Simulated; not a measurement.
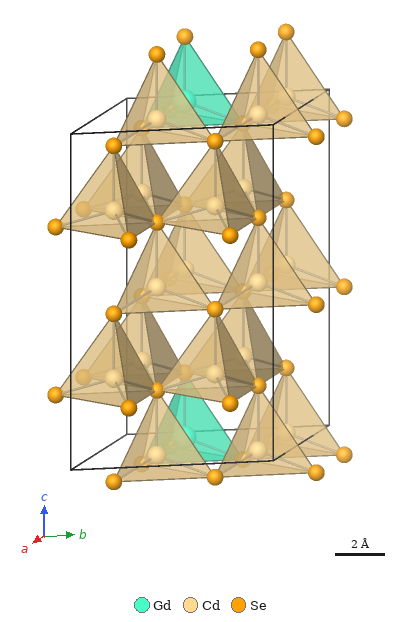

*The structure as given in the input (polyhedral view of the cell of the calculation, seen slightly off an axis; polyhedra are completed across the faces of the cell). An atom can appear more than once, as a periodic image.*

# Run report: GdCd₁₅Se₁₆ (charge +1), field-gradient calculation (part 1 of 3)

- system: GdCd₁₅Se₁₆ (defect cell, 32 atoms in the cell, total charge +1)
- method: DFT, PBE, plane-wave PAW, default files, scalar-relativistic, spin-polarised

The structure derives from an entry of the Crystallography Open Database. It belongs to a series of runs on one base structure; here: Gd on a Cd site, charge +1, host positions. Figures and captions count atoms from 1; the log counts them from 0 in places.

The program's output
```
Gd: projections on atomic orbitals take those of the free atom [Kr 4d10] 4f7 5s2 5p6 5d1 6s2, of charge +0.00 (hamiltonian.pseudopotentials.projection_atoms); the dataset's partial waves leave at most 2.5e-4 of an orbital's norm unspanned inside its sphere
Cd, Gd: output.efg is read without spin–orbit coupling, which moves field gradients at and beside such atoms by some per cent and up to a factor of two; PAW files take it under magnetization.noncollinear and magnetization.spin_orbit
Engine: dft, aarch64-unknown-linux-gnu
Pseudopotentials: kind: paw
Pseudopotential: Gd, paw, valence charge 18, recommended cutoff 420 eV (normal), Gd.paw
Pseudopotential: Cd, paw, valence charge 20, recommended cutoff 420 eV (normal), Cd.paw
Pseudopotential: Se, paw, valence charge 16, recommended cutoff 420 eV (normal), Se.paw
Functional definition: PBE
  parameter kappa = 0.804
  parameter beta = 0.06672455060314922
  exchange = pbe_x(kappa = kappa, mu = beta*pi^2/3)
  correlation = pbe_c(beta = beta)
Crystal: 32 atoms, lattice volume = 899.279 Å³
Basis set: ecut = 420 eV, 17525 PW (Γ), exchange–correlation on 120×120×192 points (8 copies of the dense FFT grid, shifted against one another)
Bands: 348, of which v1, the nominal top of the filled ones, is band 287 counted from 1 (286 counted from 0)
Symmetry: 6 space group operations
Space group: P3m1 (ITA 156), of the structure as read, at distance tolerance 9.7e-5 Å
Magnetic group: BNS 156.49 (UNI 1279), of the structure as read, at distance tolerance 9.7e-5 Å
k-points: 6 of 18 (time reversal used)
Non-local potential: Gd, projectors of the file, l = 0: 3, l = 1: 2, l = 2: 2, l = 3: 3
Non-local potential: Cd, projectors of the file, l = 0: 3, l = 1: 2, l = 2: 2, l = 3: 1
Non-local potential: Se, projectors of the file, l = 0: 2, l = 1: 2, l = 2: 3, l = 3: 1
PAW form: soft (Blöchl's): semilocal exchange-correlation on the pseudo side does not see the compensation charge
PAW one-centre angular grid: Gd, 590 points (default); XC on 64 Gauss nodes
PAW one-centre angular grid: Cd, 590 points (default); XC on 64 Gauss nodes
PAW one-centre angular grid: Se, 590 points (default); XC on 64 Gauss nodes
Initial density: superposition of atomic densities (chi_scale 0.1, normalization cell, long waves kept (reshape's long-wave potential 0.27 eV rms))
Starting moments: Σ|m| = 7 μB on 1 of 32 sites
Initial wavefunctions: pseudopotential atomic-orbital guess
Functional: x = pbe(κ = 0.804, μ = 0.2195149727645171), c = pbe(β = 0.06672455060314922)
SCF iter   1: F=—  HF=-220697.897737 eV  |F-HF|=—  |Δ(HF+E_count)|=         —  Δρ=3.14e-2 (↑3.14e-2 ↓3.14e-2)  dr2=6.42e1  dr2_m=1.54e-2  M=6.555 μB ∫|m|=7.262 μB  β_m=0.30  ethr=3.10e-3  ⟨swp⟩=6.0  Hψ=14622  notcnv=0  defer=5
Mixer restart at iter 1: flushing history
preconditioner: auto → Resta (q_TF=auto, 2.531 Å⁻¹)  ε∞=4.1  [insulator: Δε(μ)=0.038 eV  Ē_g=11.946 eV  σ=0.010 eV  W_gap=0.63  n_scr=244 (ndim 8)  ℏωp=20.9 eV  f_vac=0.147  D(μ)=32.34/eV (n_scr^D=250)  ε∞_Penn≈4.1]
spin=Collinear: Resta preconditioning applied to the charge; magnetization (m = ρ↑ − ρ↓) channel mixes plain (no charge-response kernel on spin).
SCF iter   2: F=—  HF=-220687.103066 eV  |F-HF|=—  |Δ(HF+E_count)|=    1.08e1  Δρ=1.60e-2 (↑1.59e-2 ↓1.60e-2)  dr2=9.82e0  dr2_m=4.76e-2  M=6.966 μB ∫|m|=7.062 μB  β_m=0.38  ethr=3.10e-3  ⟨swp⟩=3.6  Hψ=7154  notcnv=0  defer=625
SCF iter   3: F=—  HF=-220684.247518 eV  |F-HF|=—  |Δ(HF+E_count)|=    2.86e0  Δρ=7.60e-3 (↑7.60e-3 ↓7.38e-3)  dr2=1.77e0  dr2_m=4.80e-2  M=6.998 μB ∫|m|=7.061 μB  β_m=0.46  ethr=1.71e-3  ⟨swp⟩=2.6  Hψ=6373  notcnv=0  defer=625
SCF iter   4: F=—  HF=-220683.868496 eV  |F-HF|=—  |Δ(HF+E_count)|=   3.79e-1  Δρ=4.50e-3 (↑3.26e-3 ↓4.50e-3)  dr2=3.36e-1  dr2_m=2.95e-2  M=7.000 μB ∫|m|=7.067 μB  β_m=0.68  ethr=3.08e-4  ⟨swp⟩=2.8  Hψ=6520  notcnv=0  defer=625
SCF iter   5: F=—  HF=-220684.101960 eV  |F-HF|=—  |Δ(HF+E_count)|=   2.33e-1  Δρ=2.09e-3 (↑6.97e-4 ↓2.09e-3)  dr2=1.22e-1  dr2_m=1.04e-2  M=7.000 μB ∫|m|=7.104 μB  β_m=0.84  ethr=5.87e-5  ⟨swp⟩=2.9  Hψ=6390  notcnv=0  defer=625
SCF iter   6: F=—  HF=-220684.144563 eV  |F-HF|=—  |Δ(HF+E_count)|=   4.26e-2  Δρ=9.42e-4 (↑6.63e-4 ↓9.42e-4)  dr2=2.81e-2  dr2_m=3.05e-4  M=7.000 μB ∫|m|=7.143 μB  β_m=0.76  ethr=2.13e-5  ⟨swp⟩=3.1  Hψ=6311  notcnv=0  defer=623
SCF iter   7: F=—  HF=-220684.140426 eV  |F-HF|=—  |Δ(HF+E_count)|=   4.14e-3  Δρ=2.59e-4 (↑1.80e-4 ↓2.59e-4)  dr2=3.11e-3  dr2_m=1.69e-4  M=7.000 μB ∫|m|=7.149 μB  β_m=0.88  ethr=4.90e-6  ⟨swp⟩=3.2  Hψ=6585  notcnv=0  defer=623
SCF iter   8: F=—  HF=-220684.141049 eV  |F-HF|=—  |Δ(HF+E_count)|=   6.23e-4  Δρ=6.39e-5 (↑6.39e-5 ↓4.95e-5)  dr2=1.93e-4  dr2_m=1.67e-6  M=7.000 μB ∫|m|=7.151 μB  β_m=0.88  ethr=5.43e-7  ⟨swp⟩=2.0  Hψ=6448  notcnv=0  defer=623
SCF iter   9: F=—  HF=-220684.141146 eV  |F-HF|=—  |Δ(HF+E_count)|=   9.70e-5  Δρ=2.55e-5 (↑2.22e-5 ↓2.55e-5)  dr2=3.27e-5  dr2_m=7.31e-7  M=7.000 μB ∫|m|=7.151 μB  β_m=0.83  ethr=3.37e-8  ⟨swp⟩=2.0  Hψ=6937  notcnv=0  defer=623
SCF iter  10: F=—  HF=-220684.140977 eV  |F-HF|=—  |Δ(HF+E_count)|=   1.69e-4  Δρ=1.10e-5 (↑1.10e-5 ↓8.70e-6)  dr2=6.26e-6  dr2_m=7.19e-8  M=7.000 μB ∫|m|=7.151 μB  β_m=0.91  ethr=5.71e-9  ⟨swp⟩=2.0  Hψ=6894  notcnv=0  defer=623
SCF iter  11: F=—  HF=-220684.140989 eV  |F-HF|=—  |Δ(HF+E_count)|=   1.21e-5  Δρ=5.46e-6 (↑4.89e-6 ↓5.46e-6)  dr2=1.22e-6  dr2_m=5.66e-9  M=7.000 μB ∫|m|=7.151 μB  β_m=0.87  ethr=1.09e-9  ⟨swp⟩=2.0  Hψ=6952  notcnv=0  defer=623
SCF iter  12: F=—  HF=-220684.140990 eV  |F-HF|=—  |Δ(HF+E_count)|=   1.52e-6  Δρ=1.44e-6 (↑1.44e-6 ↓1.39e-6)  dr2=8.82e-8  dr2_m=2.84e-9  M=7.000 μB ∫|m|=7.151 μB  β_m=0.81  ethr=2.12e-10  ⟨swp⟩=2.0  Hψ=7120  notcnv=0  defer=623
SCF iter  13: F=-220684.140991 eV  HF=-220684.140991 eV  |F-HF|=1.25e-8  |Δ(HF+E_count)|=   1.78e-7  Δρ=9.75e-7 (↑5.95e-7 ↓9.75e-7)  dr2=2.63e-8  dr2_m=1.18e-9  M=7.000 μB ∫|m|=7.151 μB  ethr=1.54e-11  ⟨swp⟩=9.5  Hψ=22590  notcnv=0
SCF 1 converged in 13 iterations: F = -220684.140991 eV  dr2 = 2.63e-8
  greatest PAW one-centre occupation: 1.000 electrons in one spin orbital (limit 2), on the Cd atom at site 15 (counted from 0), in its partial waves of l = 0
```

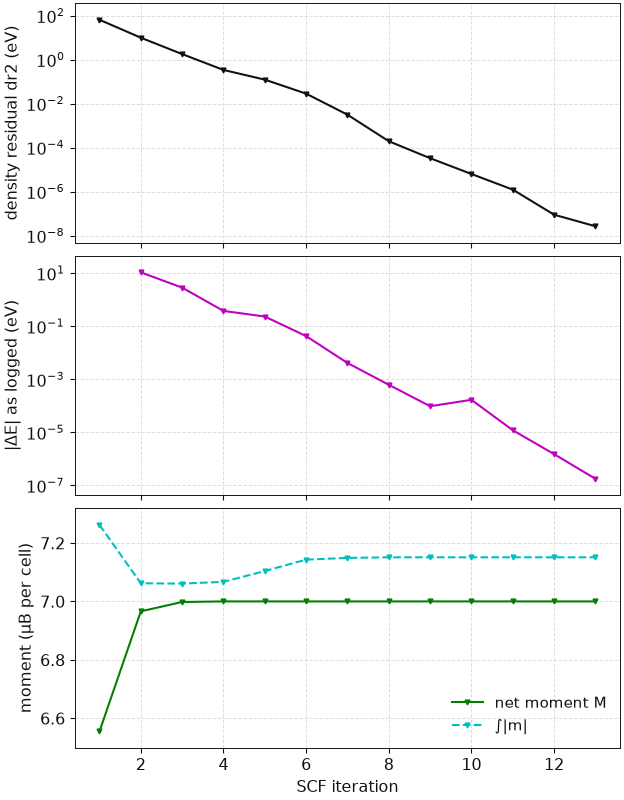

*Convergence of the self-consistent field: density residual dr2, size of the energy change and magnetic moment against the SCF iteration.*

The residual falls at every step. The net moment goes from 6.6 to 7.0 μB per cell.

```
SCF converged after 13 iterations
Magnetization: 7.0000 μB (290.0000 up, 283.0000 down)
Absolute magnetization: 7.1481 μB (∫|ρ↑−ρ↓|, with the PAW one-centre terms)
Spin contamination: 0.0134 ħ² per cell (⟨S²⟩ above its minimum at these occupations)
Per-site moments (μB) at R_I (Å): [(6.885425173684449, 1.0768594059273204), (0.0002850135292841373, 1.0768594059273204), (-3.4543720233496254e-5, 1.0768594059273207), (-2.815656996961422e-5, 1.0768594059273207), (-3.454372023416371e-5, 1.0768594059273204), (-2.815656996977612e-5, 1.0768594059273204), (-3.454372023407423e-5, 1.0768594059273204), (-2.8156569969129425e-5, 1.0768594059273204), (3.930604403845277e-5, 1.0768594059273204), (5.205411428878292e-5, 1.0768594059273204), (3.930604403835993e-5, 1.0768594059273204), (5.2054114288361733e-5, 1.0768594059273204), (3.9306044038836786e-5, 1.0768594059273204), (5.2054114289000755e-5, 1.0768594059273204), (3.0442610694545153e-5, 1.0768594059273204), (5.7006983896664695e-6, 1.0768594059273204), (-0.011419105053190326, 1.0768594059273204), (0.0024181180068144847, 1.0768594059273204), (0.0009057986230964858, 1.0768594059273207), (-0.0001842762740513213, 1.0768594059273207), (0.0009057986230966406, 1.0768594059273204), (-0.00018427627405122673, 1.0768594059273204), (0.000905798623096987, 1.0768594059273204), (-0.00018427627405085336, 1.0768594059273204), (-0.00017582168888604372, 1.0768594059273204), (-0.011379590744299586, 1.0768594059273204), (-0.00017582168888638353, 1.0768594059273204), (-0.011379590744300219, 1.0768594059273204), (-0.0001758216888858096, 1.0768594059273204), (-0.011379590744299676, 1.0768594059273204), (1.517024558589913e-5, 1.0768594059273204), (0.0018269748386090941, 1.0768594059273204)]
Free energy (F): -220684.140991 eV
Harris-Foulkes:  -220684.140991 eV  (|F-HF|=1.25e-8)
Internal energy: -220684.140991 eV  (E = F + TS)
E sigma→0 (E₀):  -220684.140991 eV
Fermi energy:    8.053747 eV
--- Per-component energies (eV) ---
  E_band       = -13743.775536
  E_kinetic    = 9880.775520
  E_local      = -100754.313003  (includes V_loc(G=0)·N_el)
  E_nonlocal   = -8744.030361
  E_hartree    = 47859.989385
  E_xc         = -4551.240984
  E_vxc        = -5147.689237  (∫ρ·V_xc dr)
  E_paw        = -98278.113128  (= ΣΔE_a)
  E_vpaw       = -4698.474418  (= ΣTr[D̂ρ^β])
  E_aug_tail   = -0.009211  (compensation charges beyond the density's cutoff)
  E_ewald      = -66097.199208
  E_smearing   = -0.000000  (= −TS)
  E_closure    = -0.000000  (closes the sum)
  E_deformation_potential = 13.328920  (in the stress; not in F)
  Σ components = -220684.140991   (vs F -220684.140991, Δ=0.00e0)
--- Forces (eV/Å), atoms counted from 1 ---
  atom   1  Gd     0.00000000    -0.00000000     0.67461340
  atom   2  Cd     0.00000000    -0.00000000     0.16443271
  atom   3  Cd    -0.14690431    -0.08481524     0.49184413
  atom   4  Cd    -0.01624947    -0.00938164     0.21071476
  atom   5  Cd     0.00000000     0.16963049     0.49184413
  atom   6  Cd     0.00000000     0.01876327     0.21071476
  atom   7  Cd     0.14690431    -0.08481524     0.49184413
  atom   8  Cd     0.01624947    -0.00938164     0.21071476
  atom   9  Cd     0.18912275    -0.10919007     0.49935839
  atom  10  Cd     0.06143274    -0.03546821    -0.07529878
  atom  11  Cd     0.00000000     0.21838014     0.49935839
  atom  12  Cd     0.00000000     0.07093641    -0.07529878
  atom  13  Cd    -0.18912275    -0.10919007     0.49935839
  atom  14  Cd    -0.06143274    -0.03546821    -0.07529878
  atom  15  Cd     0.00000000     0.00000000     0.39739276
  atom  16  Cd     0.00000000     0.00000000     0.14173514
  atom  17  Se     0.00000000    -0.00000000     0.18006299
  atom  18  Se     0.00000000    -0.00000000    -0.05708950
  atom  19  Se     0.01151811     0.00664999    -0.43531853
  atom  20  Se     0.02380884     0.01374604    -0.13472597
  atom  21  Se    -0.00000000    -0.01329997    -0.43531853
  atom  22  Se    -0.00000000    -0.02749208    -0.13472597
  atom  23  Se    -0.01151811     0.00664999    -0.43531853
  atom  24  Se    -0.02380884     0.01374604    -0.13472597
  atom  25  Se    -0.02665155     0.01538728    -0.34302633
  atom  26  Se     0.88948057    -0.51354185    -0.51766252
  atom  27  Se    -0.00000000    -0.03077456    -0.34302633
  atom  28  Se    -0.00000000     1.02708369    -0.51766252
  atom  29  Se     0.02665155     0.01538728    -0.34302633
  atom  30  Se    -0.88948057    -0.51354185    -0.51766252
  atom  31  Se    -0.00000000     0.00000000    -0.30728868
  atom  32  Se    -0.00000000     0.00000000    -0.28161877
  max |Σ_I F_I| component: 1.04e-4 eV/Å
--- Stress (GPa, compression-positive) ---
        4.678671       0.000000       0.000000
        0.000000       4.678671       0.000000
        0.000000       0.000000       2.201792
  P = ⅓ Tr σ = 3.8530 GPa (38.530 kbar)
```

The run behind this (32 atoms in its input) took 6 min (wall time) on 4 threads of Arm Neoverse V1, with a peak memory of 6.3 GiB. Launch command: `dft run input.yaml --threads 4 --pin off --max-ram 10240MiB --backend cpu --events-out ev --progress --plain --runs-dir out`. The machine was shared, so the time is rough. The program was a development build.
